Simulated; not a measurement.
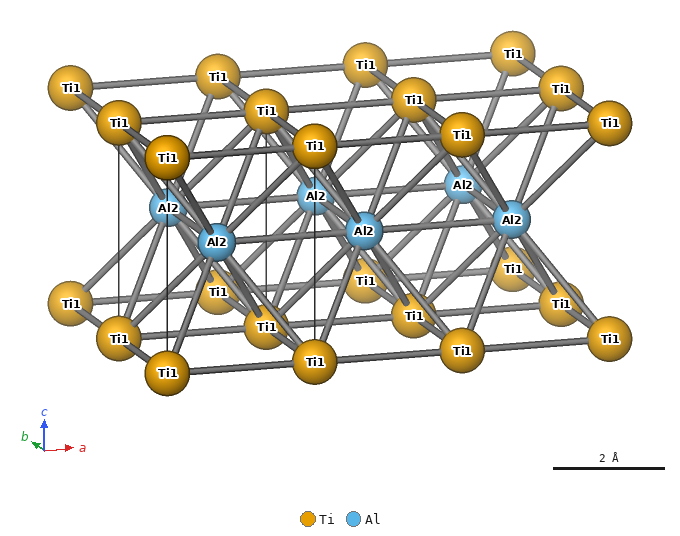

**Figure 1.** The structure (ball-and-stick view of the cell of the calculation, repeated 3 × 2 × 1, seen slightly off an axis; atoms are numbered from 1 in the order of the input).

**Two runs on TiAl**

System: TiAl (2 atoms in the cell).
Method of the first run: Kohn-Sham DFT of a periodic cell, PBE0, built-in PAW, no spin polarisation.

The structure derives from an entry of the Crystallography Open Database. Text and figures count atoms from 1; the logs count them from 0 in places.

Input file, the first run:
```yaml
crystal:
  lattice:
    - [2.8182571443, 0.0, 0.0]
    - [0.0, 2.8182571443, 0.0]
    - [0.0, 0.0, 4.0318568973]
  atoms:
    - { symbol: Ti, position: [0.0, 0.0, 0.0] }
    - { symbol: Al, position: [0.5, 0.5, 0.5] }
hamiltonian:
  xc: pbe0
  pseudopotentials: { kind: paw }
kpoints:
  mp_grid: { grid: [6, 6, 4] }
scf:
  occupations: { method: fermi_dirac, width: 0.05 }
output:
  forces: true
  stress: true
  eigenvalues: true
```

Command:
```bash
dft run input.yaml --threads 2 --pin off --max-ram 5632MiB --backend cpu --events-out ev --progress --plain --runs-dir out
```

Hardware: 2 threads of AMD EPYC (Zen 3), 189 GiB of memory available, shared host.

Output, shortened to warnings, some set-up lines, iterations and results (the first run):
```
Warning: output.stress: scf.convergence.dr2_threshold = 1e-7 eV (the SCF's general default) is looser than the 2e-10 eV advised for a printed stress (1e-10 eV for each atom of the cell: 2). What an SCF threshold leaves in a stress goes as its square root, and in the free energy as the threshold itself, and one threshold admits the most on a small cell: of the crystals measured, under no hybrid …
Warning: output.stress: scf.exx.energy_threshold = 1e-6 eV is looser than the 2e-8 eV advised for a stress under a hybrid functional (1e-8 eV for each atom of the cell: 2). Every SCF of the exchange loop can meet its threshold on dr2 while the loop round them stops early: no threshold on dr2 bounds what that leaves in the stress. Set scf.exx.energy_threshold to 2e-8 eV or tighter. The threshold …
Basis set: ecut = 420 eV, 633 PW (Γ), exchange–correlation on 40×40×54 points (8 copies of the dense FFT grid, shifted against one another)
Symmetry: 16 space group operations
k-points: 30 of 144
Initial density: superposition of atomic densities (neutral atoms: chi_scale 0, normalization atom), corrected by the library's trained network
[...]
SCF iter   1: F=—  HF=-3037.982418 eV  |F-HF|=—  |Δ(HF+E_count)|=         —  Δρ=3.51e-3  dr2=1.84e-3  ethr=1.77e-3  ⟨swp⟩=5.7  Hψ=1524  notcnv=0
SCF iter   2: F=—  HF=-3037.982282 eV  |F-HF|=—  |Δ(HF+E_count)|=   1.35e-4  Δρ=1.74e-3  dr2=5.15e-4  ethr=1.23e-5  ⟨swp⟩=3.3  Hψ=818  notcnv=0  defer=6
SCF iter   3: F=—  HF=-3037.982271 eV  |F-HF|=—  |Δ(HF+E_count)|=   1.14e-5  Δρ=1.94e-4  dr2=7.73e-6  ethr=4.23e-8  ⟨swp⟩=4.4  Hψ=1584  notcnv=0  defer=1
SCF iter   4: F=—  HF=-3037.982272 eV  |F-HF|=—  |Δ(HF+E_count)|=   9.68e-7  Δρ=5.21e-5  dr2=4.83e-7  ethr=4.23e-8  ⟨swp⟩=3.2  Hψ=677  notcnv=0  defer=1
SCF iter   5: F=—  HF=-3037.982272 eV  |F-HF|=—  |Δ(HF+E_count)|=   1.70e-7  Δρ=1.10e-5  dr2=3.55e-8  ethr=3.22e-9  ⟨swp⟩=3.5  Hψ=735  notcnv=0  defer=1
[... 39 lines ...]
SCF iter   6: F=-3038.100606 eV  HF=-3038.100606 eV  |F-HF|=3.18e-11  |Δ(HF+E_count)|=   5.00e-9  Δρ=5.63e-7  dr2=5.35e-9  ethr=4.57e-11  ⟨swp⟩=3.1  Hψ=702  notcnv=0
SCF 7 converged in 6 iterations: F = -3038.100606 eV  dr2 = 5.35e-9
SCF iter   1: F=—  HF=-3038.100606 eV  |F-HF|=—  |Δ(HF+E_count)|=         —  Δρ=2.52e-6  dr2=1.31e-9  ethr=8.47e-10  ⟨swp⟩=4.3  Hψ=868  notcnv=0
SCF iter   2: F=-3038.100606 eV  HF=-3038.100606 eV  |F-HF|=1.23e-11  |Δ(HF+E_count)|=  4.31e-10  Δρ=5.70e-7  dr2=4.88e-10  ethr=5.39e-12  ⟨swp⟩=3.8  Hψ=751  notcnv=0
SCF 8 converged in 2 iterations: F = -3038.100606 eV  dr2 = 4.88e-10
  Residual-converged pass: ⟨swp⟩=2.2  Hψ=600  notcnv=0  max |occ|·‖R‖ = 2.2e-6 eV (tolerance 2.4e-6 eV)  dr2=4.88e-10  dr2_onsite=1.52e-11  max |Δocc| = 1.4e-13
hybrid outer 7: dexx = +2.019e-9 eV, tail = 1.73e-9 eV, Δε = 9.00e-5 eV (about 7.10e-5 eV left of the loop's levels), ΔF = 1.78e-29 eV/Å (tail 1.18e-29)
hybrid SCF converged: 7 outer / 34 inner (+7 warm-up), last move |dexx| = 2.02e-9 eV, tail = 1.73e-9 eV
Stability not checked: this state was not tested for a lower state beside it, because the functional holds exact exchange (a hybrid, or Hartree-Fock), whose exchange loop this test does not read (fock_operator; see scf.lower_state_search)
Free energy (F): -3038.100606 eV
Frozen-core exchange: fock
Harris-Foulkes:  -3038.100606 eV  (|F-HF|=1.23e-11)
Internal energy: -3038.100019 eV  (E = F + TS)
E sigma→0 (E₀):  -3038.100313 eV
Entropy (-TS):   -0.000587 eV (-0.294 meV/atom)
Fermi energy:    11.191450 eV
--- Per-component energies (eV) ---
  E_band       = -201.788633
  E_kinetic    = 296.538726
  E_local      = -1057.988388  (includes V_loc(G=0)·N_el)
  E_nonlocal   = 15.969318
  E_hartree    = 451.244998
  E_xc         = -107.254090
  E_vxc        = -118.156346  (∫ρ·V_xc dr)
  E_exx        = -48.972250  (= α·E_x^exact, valence–valence)
  E_paw        = -1496.524746  (= ΣΔE_a)
  E_vpaw       = -142.697633  (= ΣTr[D̂ρ^β])
  E_aug_tail   = 0.000129  (compensation charges beyond the density's cutoff)
  E_ewald      = -1090.902122
  E_core_change = -0.211595  (= ΣΔE_core)
  E_smearing   = -0.000587  (= −TS)
  E_closure    = -0.000000  (closes the sum)
  Σ components = -3038.100606   (vs F -3038.100606, Δ=-4.55e-13)
--- Forces (eV/Å), atoms counted from 1 ---
  atom   1  Ti     0.00000000     0.00000000     0.00000000
  atom   2  Al    -0.00000000    -0.00000000    -0.00000000
  max |Σ_I F_I| component: 1.58e-29 eV/Å
--- Stress (GPa, compression-positive) ---
        0.380382       0.000000       0.000000
        0.000000       0.380382       0.000000
        0.000000       0.000000      -0.927341
  P = ⅓ Tr σ = -0.0555 GPa (-0.555 kbar)
```

For the second run the input was changed thus:
```diff
-    - [2.8182571443, 0.0, 0.0]
-    - [0.0, 2.8182571443, 0.0]
-    - [0.0, 0.0, 4.0318568973]
+    - [2.8373, 0.0, 0.0]
+    - [0.0, 2.8373, 0.0]
+    - [0.0, 0.0, 4.0591]
```

Predict how the results change.

With the same functional and potentials, the second run lies 2.6 meV per atom higher. The pressure goes from −0.06 to −2.51 GPa. The volume per atom goes from 16.01 to 16.34 Å³. The cell is scaled evenly with the atoms at fixed fractional positions, so −ΔP/Δ ln V estimates the bulk modulus midway between the two volumes: about 120 GPa. The SCF takes 36 iterations against 41. The plane waves at Γ go from 633 to 657.

Output, shortened to warnings, some set-up lines, iterations and results (the second run):
```
Warning: output.stress: scf.convergence.dr2_threshold = 1e-7 eV (the SCF's general default) is looser than the 2e-10 eV advised for a printed stress (1e-10 eV for each atom of the cell: 2). What an SCF threshold leaves in a stress goes as its square root, and in the free energy as the threshold itself, and one threshold admits the most on a small cell: of the crystals measured, under no hybrid …
Warning: output.stress: scf.exx.energy_threshold = 1e-6 eV is looser than the 2e-8 eV advised for a stress under a hybrid functional (1e-8 eV for each atom of the cell: 2). Every SCF of the exchange loop can meet its threshold on dr2 while the loop round them stops early: no threshold on dr2 bounds what that leaves in the stress. Set scf.exx.energy_threshold to 2e-8 eV or tighter. The threshold …
Basis set: ecut = 420 eV, 657 PW (Γ), exchange–correlation on 40×40×60 points (8 copies of the dense FFT grid, shifted against one another)
Symmetry: 16 space group operations
k-points: 30 of 144
Initial density: superposition of atomic densities (neutral atoms: chi_scale 0, normalization atom), corrected by the library's trained network
[...]
SCF iter   1: F=—  HF=-3037.985520 eV  |F-HF|=—  |Δ(HF+E_count)|=         —  Δρ=3.51e-3  dr2=1.93e-3  ethr=1.77e-3  ⟨swp⟩=5.5  Hψ=1517  notcnv=0
SCF iter   2: F=—  HF=-3037.985400 eV  |F-HF|=—  |Δ(HF+E_count)|=   1.19e-4  Δρ=1.77e-3  dr2=5.86e-4  ethr=1.29e-5  ⟨swp⟩=3.6  Hψ=830  notcnv=0  defer=5
SCF iter   3: F=—  HF=-3037.985392 eV  |F-HF|=—  |Δ(HF+E_count)|=   8.01e-6  Δρ=1.98e-4  dr2=1.12e-5  ethr=6.12e-8  ⟨swp⟩=4.3  Hψ=1539  notcnv=0  defer=3
SCF iter   4: F=—  HF=-3037.985392 eV  |F-HF|=—  |Δ(HF+E_count)|=   1.62e-7  Δρ=5.82e-5  dr2=5.52e-7  ethr=6.12e-8  ⟨swp⟩=3.3  Hψ=675  notcnv=0  defer=3
SCF iter   5: F=—  HF=-3037.985392 eV  |F-HF|=—  |Δ(HF+E_count)|=   2.09e-7  Δρ=2.25e-5  dr2=1.20e-7  ethr=3.63e-9  ⟨swp⟩=3.9  Hψ=751  notcnv=0  defer=1
[... 33 lines ...]
SCF iter   7: F=-3038.095312 eV  HF=-3038.095312 eV  |F-HF|=3.14e-9  |Δ(HF+E_count)|=   1.62e-7  Δρ=5.75e-6  dr2=6.55e-9  ethr=2.13e-12  ⟨swp⟩=5.6  Hψ=1140  notcnv=0
SCF 6 converged in 7 iterations: F = -3038.095312 eV  dr2 = 6.55e-9
SCF iter   1: F=—  HF=-3038.095312 eV  |F-HF|=—  |Δ(HF+E_count)|=         —  Δρ=8.31e-6  dr2=7.01e-9  ethr=1.05e-9  ⟨swp⟩=4.1  Hψ=854  notcnv=0
SCF iter   2: F=-3038.095312 eV  HF=-3038.095312 eV  |F-HF|=1.73e-9  |Δ(HF+E_count)|=   2.10e-9  Δρ=4.11e-6  dr2=1.81e-9  ethr=4.34e-11  ⟨swp⟩=3.5  Hψ=676  notcnv=0  defer=1
SCF 7 converged in 2 iterations: F = -3038.095312 eV  dr2 = 1.81e-9
  Residual-converged pass: ⟨swp⟩=3.0  Hψ=681  notcnv=0  max |occ|·‖R‖ = 2.4e-6 eV (tolerance 2.4e-6 eV)  dr2=1.82e-9  dr2_onsite=1.15e-9  max |Δocc| = 3.3e-13
hybrid outer 6: dexx = +3.109e-9 eV, tail = 9.53e-9 eV, Δε = 9.21e-5 eV (about 1.36e-4 eV left of the loop's levels), ΔF = 1.36e-31 eV/Å (tail 8.73e-32)
hybrid SCF converged: 6 outer / 29 inner (+7 warm-up), last move |dexx| = 3.11e-9 eV, tail = 9.53e-9 eV
Stability not checked: this state was not tested for a lower state beside it, because the functional holds exact exchange (a hybrid, or Hartree-Fock), whose exchange loop this test does not read (fock_operator; see scf.lower_state_search)
Free energy (F): -3038.095312 eV
Frozen-core exchange: fock
Harris-Foulkes:  -3038.095312 eV  (|F-HF|=1.73e-9)
Internal energy: -3038.094665 eV  (E = F + TS)
E sigma→0 (E₀):  -3038.094988 eV
Entropy (-TS):   -0.000647 eV (-0.323 meV/atom)
Fermi energy:    10.923494 eV
--- Per-component energies (eV) ---
  E_band       = -205.915439
  E_kinetic    = 295.665530
  E_local      = -1067.760596  (includes V_loc(G=0)·N_el)
  E_nonlocal   = 15.852221
  E_hartree    = 454.234102
  E_xc         = -107.000194
  E_vxc        = -117.824023  (∫ρ·V_xc dr)
  E_exx        = -48.887016  (= α·E_x^exact, valence–valence)
  E_paw        = -1496.406823  (= ΣΔE_a)
  E_vpaw       = -142.543513  (= ΣTr[D̂ρ^β])
  E_aug_tail   = 0.000118  (compensation charges beyond the density's cutoff)
  E_ewald      = -1083.580411
  E_core_change = -0.211595  (= ΣΔE_core)
  E_smearing   = -0.000647  (= −TS)
  E_closure    = -0.000001  (closes the sum)
  Σ components = -3038.095312   (vs F -3038.095312, Δ=-4.55e-13)
--- Forces (eV/Å), atoms counted from 1 ---
  atom   1  Ti     0.00000000     0.00000000     0.00000000
  atom   2  Al    -0.00000000    -0.00000000     0.00000000
  max |Σ_I F_I| component: 0.00e0 eV/Å
--- Stress (GPa, compression-positive) ---
       -2.117081       0.000000       0.000000
        0.000000      -2.117081       0.000000
        0.000000       0.000000      -3.286944
  P = ⅓ Tr σ = -2.5070 GPa (-25.070 kbar)
```

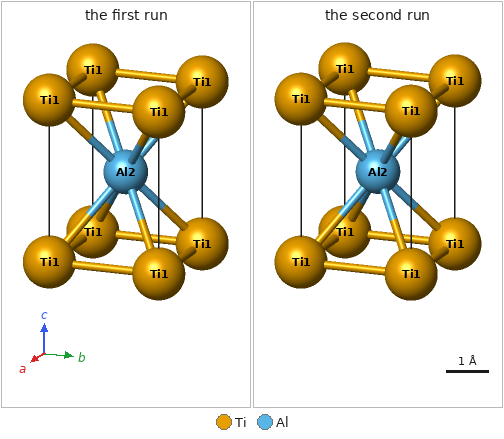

**Figure 2.** The two input geometries at one scale (ball-and-stick view of the cell of the calculation, seen slightly off an axis). No atom moves by more than 0.005 Å relative to the cell. The drawn cell changes as follows: a = b 2.818 → 2.837 Å (+0.7 %), c 4.032 → 4.059 Å (+0.7 %); the volume changes by +2.0 %. Among the contacts that change: Ti1–Al2 2.835 → 2.854 Å, Ti1–Ti1 2.818 → 2.837 Å, Al2–Al2 2.818 → 2.837 Å.

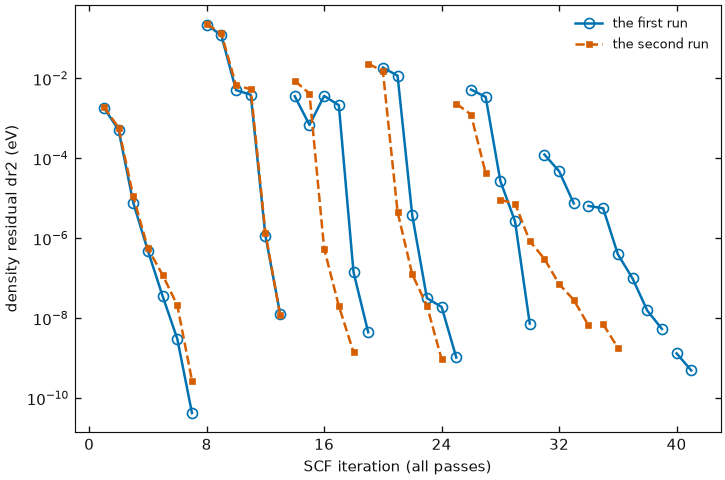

**Figure 3.** Convergence of the two runs: density residual dr2 against the SCF iteration. A break in a curve parts two SCF passes. The first run takes 41 iterations in all, and the second run takes 36.

The two runs side by side:

```csv
quantity,the first run,the second run
outcome,converged,converged
free energy per atom (eV),−1519.0503,−1519.0477
gap on the mesh (eV),0.00,0.00
pressure (GPa),−0.06,−2.51
volume per atom (Å³),16.01,16.34
largest force (eV/Å),0.000,0.000
SCF iterations,41,36
irreducible k-points,30,30
plane waves at Γ,633,657
wall time (shared host),60 s,49 s
```

For both runs: Warnings: the exchange loop's threshold is looser than advised for the stress; the SCF threshold is looser than advised for the printed stress.
